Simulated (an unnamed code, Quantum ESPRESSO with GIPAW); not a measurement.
# Solid-state NMR of BaTiO3 by GIPAW, part 2 of 2

The task is to compute the NMR parameters of BaTiO3 site by site.

Quantum ESPRESSO with GIPAW; PBEsol.

So far. Step 3 (GIPAW: job nmr): An axis of order three or more runs through Ba and Ti, so two principal values coincide and the skew is ±1. In this run the largest span is that of O (site symmetry m), with principal values -507.2, -487.1 and -22.0 ppm.

## Step 5: Sites, surroundings and shifts (continued)

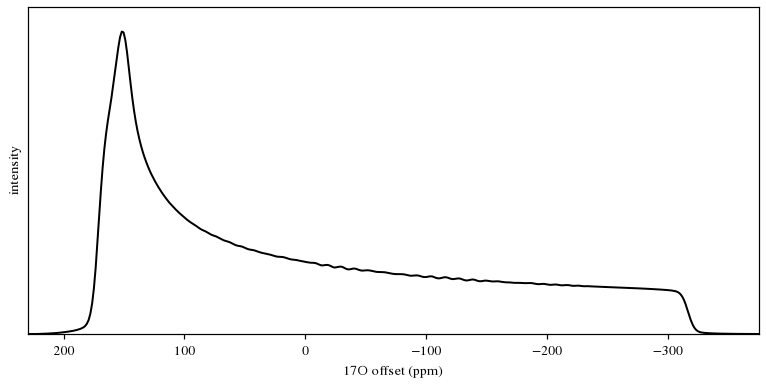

Simulated spectrum: 17O static powder, 14.1 T (81.4 MHz), central transition to second order, lines broadened by 9.8 ppm; the axis counts ppm from the isotropic position of O, as −Δσ; rigid lattice, with dipolar and J couplings and satellite transitions left out. Most prominent maxima (ppm: height): 152: 1.00.

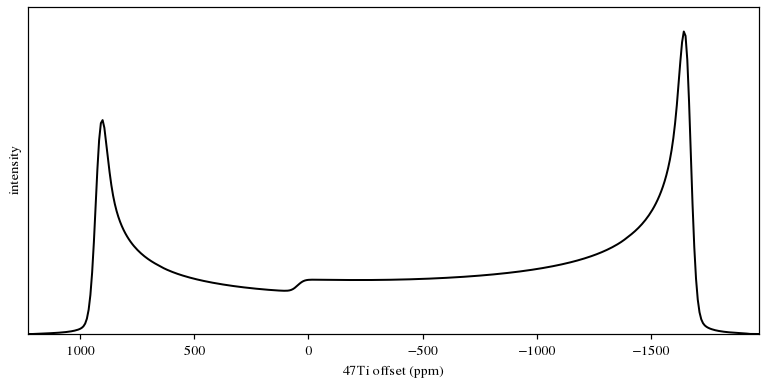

Simulated spectrum: 47Ti static powder, 11.7 T (28.1 MHz), central transition to second order, lines broadened by 52 ppm; the axis counts ppm from the isotropic position of Ti, as −Δσ; rigid lattice, with dipolar and J couplings and satellite transitions left out. Most prominent maxima (ppm: height): 903: 0.71, -1646: 1.00.

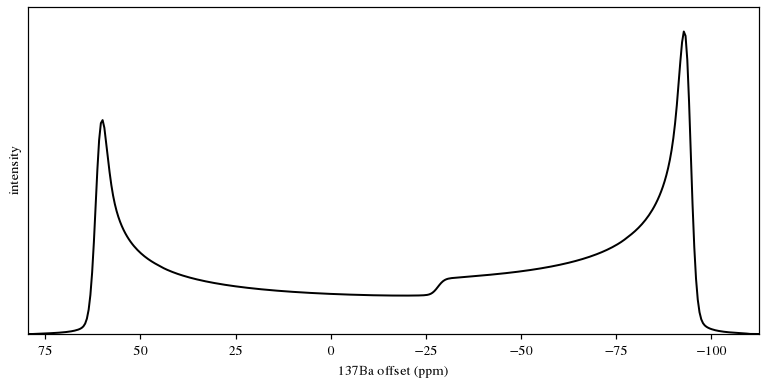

Simulated spectrum: 137Ba static powder, 11.7 T (55.7 MHz), central transition to second order, lines broadened by 3.1 ppm; the axis counts ppm from the isotropic position of Ba, as −Δσ; rigid lattice, with dipolar and J couplings and satellite transitions left out. Most prominent maxima (ppm: height): 59.9: 0.71, -92.8: 1.00.

## Step 6: What the settings change

Each row names what was changed: the structure as given shows what the relaxation did; another mesh tests the sampling of the zone; another functional shows how far the paramagnetic term hangs on the exchange-correlation form; another cutoff tests the basis.

Changes of σ_iso (ppm) against the run above (PBEsol, cutoffs 60 and 580 Ry, mesh 7×7×7).

| run | f-sum miss | Ba | Ti | O |
| --- | --- | --- | --- | --- |
| structure as given | 0.0013 | +1.3 | +7.5 | +4.0 |
| mesh 9×9×9 | 0.0027 | -0.2 | +0.6 | +0.6 |
| PBE | 0.0016 | +62.1 | +3.2 | +6.5 |
| cutoffs 50 and 580 Ry | 5.0e-4 | +0.0 | +3.1 | -0.4 |

The largest move is +62.1 ppm, on Ba, from PBE.

## Step 7: A run with a fault

For contrast, the same job on a spoilt input.

File nmr.in:

```
&inputgipaw
  job = 'nmr'
  prefix = 'x'
  tmp_dir = './tmp/'
  restart_mode = 'from_scratch'
  verbosity = 'low'
  q_gipaw = 1.0d-05
  spline_ps = .true.
  conv_threshold = 1.0d-11
  use_nmr_macroscopic_shape = .false.
  pawproj(1) = .true.
  pawproj(2) = .true.
  pawproj(3) = .true.
/
```

Started as:

```
$ mpirun -np 4 gipaw.x -in nmr.in > nmr.out
```

What it wrote:

```text
[banner, memory and clock lines left out]
[a note of our patched build left out]

     Parallelizing q-star over 1 images

     IMPORTANT: XC functional enforced from input :
     Exchange-correlation= PBESOL
                           (   1   4  10   8   0   0   0)
     Any further DFT definition will be discarded
     Please, verify this is what you really want

     In Ba.pbesol-spn-kjpaw_psl.1.0.0-gipaw.UPF the largest augmentation function (projectors 4 and 5, L = 2) is 20.3 times
     as large as its charge; the limit is 4.5
     Functions over the limit replaced by smooth ones with the moment of the charge, as in the saved run: 4

     Check: negative core charge=   -0.000002
[...]
projs nearly linearly dependent: l=0  n1,n2= 1, 2  s=  0.99040722
[...]
WARNING: some symmetry operations do not permute x, y and z, so the susceptibility and the shape term are
     wrong: all shieldings move alike (in wurtzite BN nosym gave 13 and 6 ppm more at 3 and 6 points an axis).
     Run pw.x with nosym, and raise the mesh until the susceptibility stays

     alpha_pv=    111.9025 eV

     spline_ps is .false., expect some extrapolation errors

     q-space interpolation up to    72.00 Rydberg

     GIPAW job: nmr
     NMR macroscopic correction: no
[...]
Computing the magnetic susceptibility     isolve=0    ethr=  0.1000E-10
     Starting from scratch
     k-point #    1 of    44      pool #  1
[...]
```

Hardware: 4 MPI ranks of Arm Neoverse V1, shared host.

The run was cut off at the time limit set for it, so what the fault does to the result is not seen. The fault: a field wave vector far too short. The result is a difference divided by q, so numerical noise grows.

## Step 8: Outcome

| Property | Result |
| --- | --- |
| 17O shielding without shape term | -338.8 ppm |
| 17O size of C_Q | 1.30 MHz |
| 47Ti shielding without shape term | -351 ppm |
| 47Ti size of C_Q | 8.15 MHz |
| 137Ba shielding without shape term | 4782 ppm |
| 137Ba size of C_Q | 1.76 MHz |

What this shows: 17O has one site (bound to Ti2Ba4), with isotropic shielding -338.8 ppm (shape term left out) and C_Q -1.30 MHz. A shift needs a reference, δ = σ_ref − σ, fixed on measured compounds; for 17O of this kind at this level too few were at hand, or they scattered too widely about a line, so none is given. Going to mesh 9×9×9 changes no isotropic shielding by more than 0.63 ppm, so the main run is converged in that respect. A higher cutoff was not carried through on these files. The largest change with the functional is 62.1 ppm in absolute shielding; part of that drops out once each functional has its own reference line. Spin-orbit coupling is missing, which matters for Ba; it can also move field gradients at such atoms, by some per cent and up to a factor of two. The scalar-relativistic files are used with non-relativistic response operators, which weighs most on the heavy atoms' own shieldings. In PBE checks against another PAW code, field gradients made this way came out (cores as stored) 4 to 9 % larger on O (three silicas and corundum) and 6 % smaller on Al (corundum alone). This build of gipaw.x prints that it is not audited and that its numbers are no references by themselves. It also reports spline_ps as false although the input sets it; why was not traced. Without spin-orbit coupling, gradients at and beside the heavy atoms are unsure. pw.x warned of eigenvalues not converged in some cycles of 5 ground-state runs, which then met the threshold.

[Banner, clock, file and message-heading lines were taken out of the pw.x and gipaw.x logs.]

[Logs are printed without paths, hosts, clocks, repeated set-up lines and the standing remarks that a program may print on its own settings, such as how far it seeks lower states.]

[Hosts, paths, dates, database ids (printed as entryN), source tags and the programs' standing remarks are cut or masked in the printed files.]

[Where no reference line passes its bar on scatter, no shift is given, so a measured shift of this compound may stand uncompared.]

[This study's Quantum ESPRESSO runs used a patched development version (8.0dev).]
